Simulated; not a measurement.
# Charge states of C_O in CaO

C on an O site (C_O) in CaO (Fm3̄m), in a supercell of 54 atoms. The total energies were computed with r²SCAN. Formation energies are given with chemical potentials of the pure elements. For O that is the O-rich limit. Other conditions shift all charge states alike, by an amount that depends on the compounds of C too. The solid line is the lowest formation energy, dotted lines continue each charge state, and the slope is the charge.

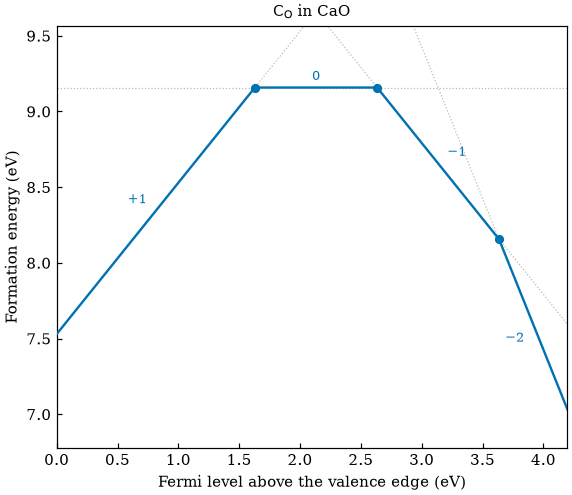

From the valence edge to the conduction edge the lowest charge state goes +1 → 0 → −1 → −2. The transition levels are ε(+1/0) = 1.63 eV, ε(0/−1) = 2.63 eV and ε(−1/−2) = 3.63 eV above the valence edge.

| charge state | formation energy at the valence edge (eV) | at the conduction edge (eV) |
| --- | --- | --- |
| +1 | 7.53 | 11.73 |
| 0 | 9.16 | 9.16 |
| −1 | 11.79 | 7.59 |
| −2 | 15.43 | 7.03 |

Charge states from +1 to −2 were run. Charged states carry corrections for the periodic images and the potential's zero, of up to 0.55 eV. The gap is 4.20 eV in r²SCAN, as a rule still less than the measured one. C is taken from the pure element. If one of its compounds is more stable under these conditions, the defect costs more, by the same amount in every charge state.

Wall times in the study that this comes from, which may hold more runs than are used here, all on 4 threads of Arm Neoverse V1, shared host:

| run | level | formula | atoms | charge | k-mesh | cutoff | runs | wall time |
| --- | --- | --- | --- | --- | --- | --- | --- | --- |
| relaxation of atoms | r2SCAN | Ca27CO26 | 54 | -2 | 1×1×1 | 500 eV | 1 | 1.8 min |
| relaxation of atoms | r2SCAN, spin-polarised | Ca27CO26 | 54 | -1 | 1×1×1 | 500 eV | 1 | 12 min |
| relaxation of atoms | r2SCAN | Ca27CO26 | 54 | 0 | 1×1×1 | 500 eV | 1 | 2.6 min |
| relaxation of atoms | r2SCAN, spin-polarised | Ca27CO26 | 54 | 0 | 1×1×1 | 500 eV | 1 | 3.9 min |
| relaxation of atoms | r2SCAN, spin-polarised | Ca27CO26 | 54 | +1 | 1×1×1 | 500 eV | 2 | 2.9 to 7.5 min each |
| SCF and bands | r2SCAN | CaO | 2 | 0 | 3×3×3 | 500 eV | 1 | 1.2 s |
| SCF, from a saved state | r2SCAN | Ca27CO26 | 54 | -2 | 2×2×2 | 500 eV | 1 | 1.8 min |
| SCF, from a saved state | r2SCAN | Ca27CO26 | 54 | 0 | 2×2×2 | 500 eV | 5 | 2.1 to 2.4 min each |
| SCF and fields at the nuclei, from a saved state | r2SCAN, spin-polarised | Ca27CO26 | 54 | -1 | 2×2×2 | 500 eV | 1 | 5.3 min |
| SCF and fields at the nuclei, from a saved state | r2SCAN, spin-polarised | Ca27CO26 | 54 | 0 | 2×2×2 | 500 eV | 1 | 5 min |
| SCF and fields at the nuclei, from a saved state | r2SCAN, spin-polarised | Ca27CO26 | 54 | +1 | 2×2×2 | 500 eV | 2 | 4.1 to 5 min each |
| SCF and bands | r2SCAN | CaO | 2 | 0 | 6×6×6 | 500 eV | 1 | 1.4 s |
| place-levels (post-processing) | r2SCAN | Ca27CO26 | 54 | 0 | – | – | 1 | 0.67 s |

Each time is that of one step. Some steps read the files of earlier runs, which need not all be listed here.
